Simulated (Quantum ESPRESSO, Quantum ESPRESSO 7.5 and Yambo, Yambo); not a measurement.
## A GW chain in Yambo: MoSeS (2H monolayer (Janus))

Wanted: ground state, empty states, screening and self-energy for MoSeS (2H monolayer (Janus)).

Program: Quantum ESPRESSO 7.5 and Yambo 5.3.0. Level of theory: PBE and many-body steps on it, plane waves. Results are calculated unless marked as measured.

**The experiments to reproduce.**

- Gap 1.755 eV: optical gap, A-exciton transition energy from PL; photoluminescence; 77 K; monolayer (exfoliated MoSe2 monolayer thermally sulfurized at 800 C) on SiO2/Si (“Lifetime of Excitons in Janus Monolayer MoSSe Prepared from Exfoliated MoSe2”, 2021, arxiv:2112.11211).

This is a report of a sequence of runs, with most program output left out.

## (1) Starting point

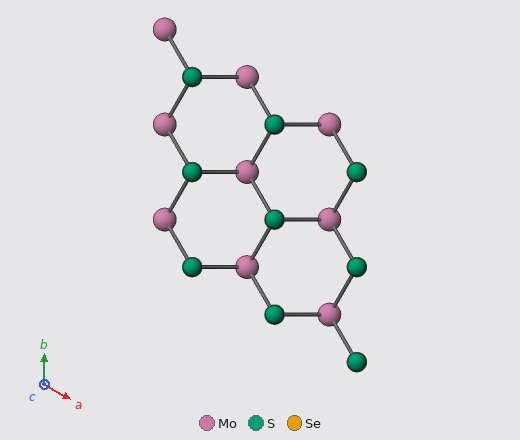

The starting structure, seen from above (molybdenum pink, sulfur teal, selenium orange). 3×3×1 cells are drawn.

The cell holds 3 atoms: 1 Mo, 1 S and 1 Se. Cell: a = 3.252 Å, b = 3.252 Å, c = 16.000 Å, α = 90.0°, β = 90.0°, γ = 120.0°. Vacuum lies along c.

The structure was relaxed with PBE. The runs that relaxed it are not among those shown.

## (2) Ground state

This step: Quantum ESPRESSO 7.5; DFT, PBE, plane waves, norm-conserving pseudopotentials.

The ground-state density comes first.

pw.in

```
&control
  calculation = 'scf'
  prefix = 'x'
  outdir = 'o'
  pseudo_dir = 'pseudo'
/
&system
  ibrav = 0
  nat = 3
  ntyp = 3
  ecutwfc = 104.0
  nbnd = 27
  force_symmorphic = .true.
/
&electrons
  conv_thr = 1e-10
  electron_maxstep = 80
  mixing_beta = 0.5
/
ATOMIC_SPECIES
  Mo 95.95 Mo.upf
  S 32.06 S.upf
  Se 78.971 Se.upf
CELL_PARAMETERS angstrom
  3.2520935078 0.0000000001 0.0000000000
  -1.6260467539 2.8163955932 0.0000000000
  0.0000000000 0.0000000000 16.0000000000
ATOMIC_POSITIONS crystal
  Mo 0.3333333333 0.6666666667 0.5036921170
  S 0.6666666667 0.3333333333 0.5991880264
  Se 0.6666666667 0.3333333333 0.3971198566
K_POINTS automatic
  12 12 1 0 0 0
```

Command:

```sh
$ OMP_NUM_THREADS=1 mpirun -n 8 pw.x -nk 8 -in pw.in > pw.out
```

Run time: 31 s. Hardware: 8 MPI ranks of Arm Neoverse V2, shared host; peak memory 1.3 GiB.

Numbers from this step:

- total energy: -11419.6235 eV
- gap: 1.560 eV
- k of the valence top: 0, 0, 0
- k of the conduction bottom: 0.3333, 0.3333, 0
- least direct gap: 1.566 eV

The gap is indirect, with the least direct gap 0.006 eV higher.

## (3) Bands along the symmetry lines

Levels along a band path, at the cheap level, show where the edges lie and whether the meshes to come will hold them.

pw.in

```
&control
  calculation = 'bands'
  prefix = 'x'
  outdir = 'o'
  pseudo_dir = 'pseudo'
/
&system
  ibrav = 0
  nat = 3
  ntyp = 3
  ecutwfc = 104.0
  nbnd = 28
  force_symmorphic = .true.
/
&electrons
  conv_thr = 1e-9
  electron_maxstep = 80
  diago_full_acc = .true.
  diago_thr_init = 5e-6
/
ATOMIC_SPECIES
  Mo 95.95 Mo.upf
  S 32.06 S.upf
  Se 78.971 Se.upf
CELL_PARAMETERS angstrom
  3.2520935078 0.0000000001 0.0000000000
  -1.6260467539 2.8163955932 0.0000000000
  0.0000000000 0.0000000000 16.0000000000
ATOMIC_POSITIONS crystal
  Mo 0.3333333333 0.6666666667 0.5036921170
  S 0.6666666667 0.3333333333 0.5991880264
  Se 0.6666666667 0.3333333333 0.3971198566
K_POINTS crystal
  25
  0.00000000 0.00000000 0.00000000 1
  0.06250000 0.00000000 0.00000000 1
  0.12500000 0.00000000 0.00000000 1
  0.18750000 0.00000000 0.00000000 1
  0.25000000 0.00000000 0.00000000 1
  0.31250000 0.00000000 0.00000000 1
  0.37500000 0.00000000 0.00000000 1
  0.43750000 0.00000000 0.00000000 1
  0.50000000 0.00000000 0.00000000 1
  0.47916667 0.04166667 0.00000000 1
  0.45833333 0.08333333 0.00000000 1
  0.43750000 0.12500000 0.00000000 1
  0.41666666 0.16666666 0.00000000 1
  0.39583333 0.20833333 0.00000000 1
  0.37500000 0.25000000 0.00000000 1
  0.35416666 0.29166666 0.00000000 1
  0.33333333 0.33333333 0.00000000 1
  0.29166666 0.29166666 0.00000000 1
  0.25000000 0.25000000 0.00000000 1
  0.20833333 0.20833333 0.00000000 1
  0.16666666 0.16666666 0.00000000 1
  0.12500000 0.12500000 0.00000000 1
  0.08333333 0.08333333 0.00000000 1
  0.04166667 0.04166667 0.00000000 1
  0.00000000 0.00000000 0.00000000 1
```

Wall time 12 s (8 MPI ranks); peak memory 1.1 GiB.

This step gave:

```
gap                        : 1.560 eV
k of the valence top       : 0, 0, 0
k of the conduction bottom : 0.3333, 0.3333, 0
least direct gap           : 1.566 eV
```

The gap is 1.560 eV, as in the run before at this level.

Electronic bands along the path, in eV, zero at the top of the highest filled band:

```tsv
point	band 19	band 20	band 21	band 22	band 23	band 24	band 25	band 26
Γ	-1.88	-1.19	-1.19	0.00	2.80	2.80	3.13	3.13
M	-2.95	-1.86	-0.76	-0.61	2.07	2.49	3.68	4.16
K	-3.45	-2.87	-2.09	-0.01	1.56	2.84	3.30	4.59
Γ	-1.88	-1.19	-1.19	0.00	2.80	2.80	3.13	3.13
```

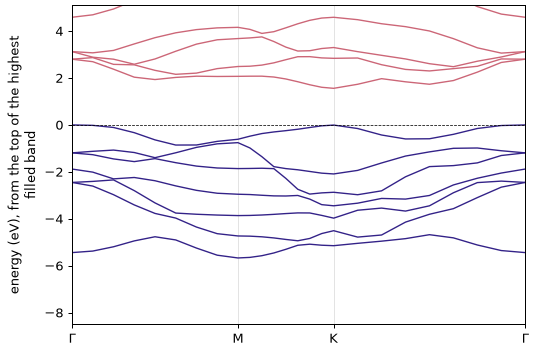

Electronic bands along the path; lines of filled and empty bands in two colours.

## (4) Empty states on the mesh, 9×9×1 mesh, 306 bands

The sums over transitions need many empty states on a uniform mesh; this step solves for them.

pw.in

```
&control
  calculation = 'nscf'
  prefix = 'x'
  outdir = 'o'
  pseudo_dir = 'pseudo'
/
&system
  ibrav = 0
  nat = 3
  ntyp = 3
  ecutwfc = 104.0
  nbnd = 306
  force_symmorphic = .true.
/
&electrons
  conv_thr = 1e-9
  electron_maxstep = 80
  diago_full_acc = .true.
  diago_thr_init = 5e-6
/
ATOMIC_SPECIES
  Mo 95.95 Mo.upf
  S 32.06 S.upf
  Se 78.971 Se.upf
CELL_PARAMETERS angstrom
  3.2520935078 0.0000000001 0.0000000000
  -1.6260467539 2.8163955932 0.0000000000
  0.0000000000 0.0000000000 16.0000000000
ATOMIC_POSITIONS crystal
  Mo 0.3333333333 0.6666666667 0.5036921170
  S 0.6666666667 0.3333333333 0.5991880264
  Se 0.6666666667 0.3333333333 0.3971198566
K_POINTS automatic
  9 9 1 0 0 0
```

Command:

```sh
$ OMP_NUM_THREADS=1 mpirun -n 8 pw.x -nk 4 -in pw.in > pw.out
```

The job ended after 2 min (8 MPI ranks; peak memory 2.3 GiB).

Numbers from this step:

* gap: 1.560 eV
* k of the valence top: 0, 0, 0
* k of the conduction bottom: 0.3333, 0.3333, 0
* least direct gap: 1.566 eV
* k points computed: 12
* lowest point of the top converged band, above the valence top: 85.5890 eV

On this mesh the gap is 1.560 eV.

## (5) Conversion and set-up

This step: Yambo 5.3.0; conversion and set-up on PBE, plane waves, norm-conserving pseudopotentials.

The states are converted to the many-body program's format and the q mesh is built.

Command:

```sh
$ (cd o/x.save; p2y > p2y.log; mv SAVE ../..); yambo > setup.log
```

## (6) Screening and self-energy, 9×9×1 mesh, 154 bands, screening to 142.9 eV

G0W0 replaces the xc potential by the self-energy, built once from these orbitals. Only a window of levels is corrected, while the sums run over the empty bands that the input names.

This step: G0W0 on PBE, plane waves, norm-conserving pseudopotentials.

gw2.in

```
HF_and_locXC
gw0
dyson
ppa
em1d
rim_cut
rim_w
RandQpts= 3000000
RandGvec= 100 RL
CUTGeo= "slab z"
RandGvecW= 9 RL
EXXRLvcs= 104 Ry
VXCRLvcs= 416 Ry
Chimod= "HARTREE"
% BndsRnXp
 1 | 154 |
%
NGsBlkXp= 10.5 Ry
% LongDrXp
 1 | 1 | 0 |
%
% GbndRnge
 1 | 154 |
%
DysSolver= "n"
ExtendOut
PPAPntXp= 27.21138 eV
% QPkrange
 1 | 1 | 21 | 24 |
 12 | 12 | 21 | 24 |
%
```

Command:

```sh
$ OMP_NUM_THREADS=1 mpirun -n 8 yambo -F gw2.in -J gw2 -C gw2 > gw2.log
```

Hardware: 8 MPI ranks.

This step gave:

```
G0W0 gap on the points computed              : 2.430 eV
starting gap on the mesh                     : 1.560 eV
k of the valence top                         : 0.3333, 0.3333, 0
k of the conduction bottom                   : 0.3333, 0.3333, 0
least direct G0W0 gap on the computed points : 2.430 eV
Z at the valence top                         : 0.7468
Z at the conduction bottom                   : 0.7414
```

The gap on the mesh goes from 1.56 eV to 2.43 eV, a correction of +0.87 eV.

Limits: finite bands, cutoff and mesh; no spin-orbit coupling. v1 is the top filled band, c1 the lowest empty one. Levels before and after the correction, in eV, zero at the valence-band top of each column:

```tsv
	conduction bottom	valence top
Kohn-Sham	1.56	0.00
G0W0	2.43	0.00
```

```tsv
	level	energy (eV)
Kohn-Sham	(0.333 0.333 0) v2	-2.089
Kohn-Sham	(0.333 0.333 0) v1	-0.006
Kohn-Sham	(0.333 0.333 0) c1	1.560
Kohn-Sham	(0.333 0.333 0) c2	2.838
G0W0	(0.333 0.333 0) v2	-2.543
G0W0	(0.333 0.333 0) v1	0.000
G0W0	(0.333 0.333 0) c1	2.430
G0W0	(0.333 0.333 0) c2	3.638
```

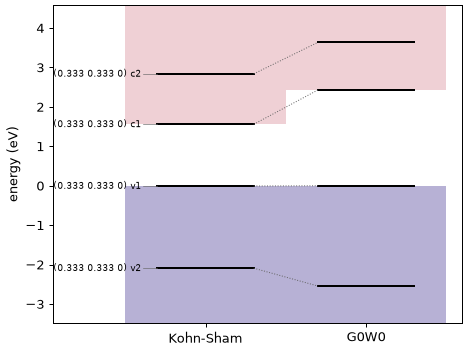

Levels before and after the correction. Shaded: valence and conduction bands.

## (7) Where the time went

Times are wall times on the hardware named with each run, good to a factor of about two.

```tsv
step	time	memory (GiB)
ground state	31 s	1.3
bands along the symmetry lines	12 s	1.1
empty states on the mesh	2 min	2.3
```

## (8) What came out

- PBE gap: 1.56 eV, indirect (only 6 meV under the direct gap)
- G0W0 gap on the mesh: 2.43 eV
- GW settings: 9×9×1 mesh, 154 bands, screening to 142.9 eV, Godby-Needs plasmon pole
- known limits: not at the basis limit; no spin-orbit coupling

**Reading.** G0W0 moves the gap on the mesh from 1.56 eV to 2.43 eV (+0.87 eV), with Z of 0.75 and 0.74 at the edges. Only 2 of the mesh's irreducible points were corrected, so a valley elsewhere could overtake. The dearest step here is «screening and self-energy». Against experiment, by G0W0@PBE: the direct gap of 2.43 eV lies +0.68 eV from the measured 1.755 eV (exciton, 77 K, on SiO2/Si, 2021). An exciton line or allowed optical edge lies below the quasiparticle gap by the binding energy; a forbidden edge can push the onset above it. The computed sheet is free-standing; a substrate or cover screens it further and lowers both gap and binding, while the exciton line moves little. The calculation has static nuclei and no excitons; a measured gap holds zero-point and thermal motion, which mostly lowers it. Bands and cutoff are finite, so the gap is not at the basis limit. The miss can reach some tenths of an eV and take either sign; the mesh is an error of its own. In the G0W0 run levels were corrected at 2 k points alone, so a gap called «on the mesh» is the least over those, and an edge elsewhere would be missed. The many-body steps are scalar-relativistic: spin-orbit coupling is not in them.

[Paths, hosts, dates, memory and timing lines, banners, echoed tables and standing remarks are left out of the program output.]

[Logs are printed without paths, hosts, clocks, repeated set-up lines and the standing remarks that a program may print on its own settings, such as how far it seeks lower states.]

[Runs of the session that timed out or met a known fault of the program may be left out.]

[Hosts, paths, dates, database ids (printed as entryN), source tags and the programs' standing remarks are cut or masked in the printed files.]
